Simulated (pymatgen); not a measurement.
# X-ray and neutron powder patterns of CaSb₂

CaSb₂, monoclinic, space group P2₁/m (No. 11); a = 4.697 Å, b = 4.271 Å, c = 9.001 Å and β = 103.0° (computed by DFT). The two patterns below are simulations from the same structure, for Mo Kα₁ radiation (0.7093 Å) and neutrons of 2.41 Å (without magnetic scattering). The axis d doesn’t depend on the wavelength, so lines of the same planes stand at the same place.

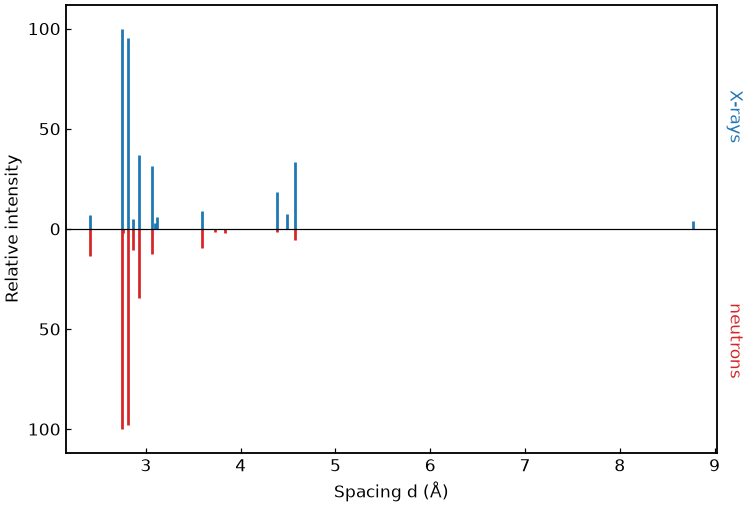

(112̄), at d = 2.751 Å, is the strongest line with both in the range shown. (100) goes from 33 % with X-rays to 6 % with neutrons. X-rays scatter from electrons, so Sb with 51 of them outweighs Ca with 20, and the atoms' scattering falls off towards small d. Neutrons scatter from nuclei, without such a fall-off, and with scattering lengths that have nothing to do with the number of electrons: 5.6 fm for Sb and 4.7 fm for Ca. The X-ray pattern was computed with B factors of 0.6 to 1.1 Å², the neutron pattern with the atoms at rest. Both patterns are scaled to their strongest line in the range shown; lines under about 2 % are missing.

Wall times of the underlying runs (pymatgen, CaSb2), all on 1 thread of Intel Xeon Platinum 8488C (Sapphire Rapids), shared host:

| run | wall time |
| --- | --- |
| X-ray powder pattern | 5.5 s |
| neutron powder pattern | 4.7 s |
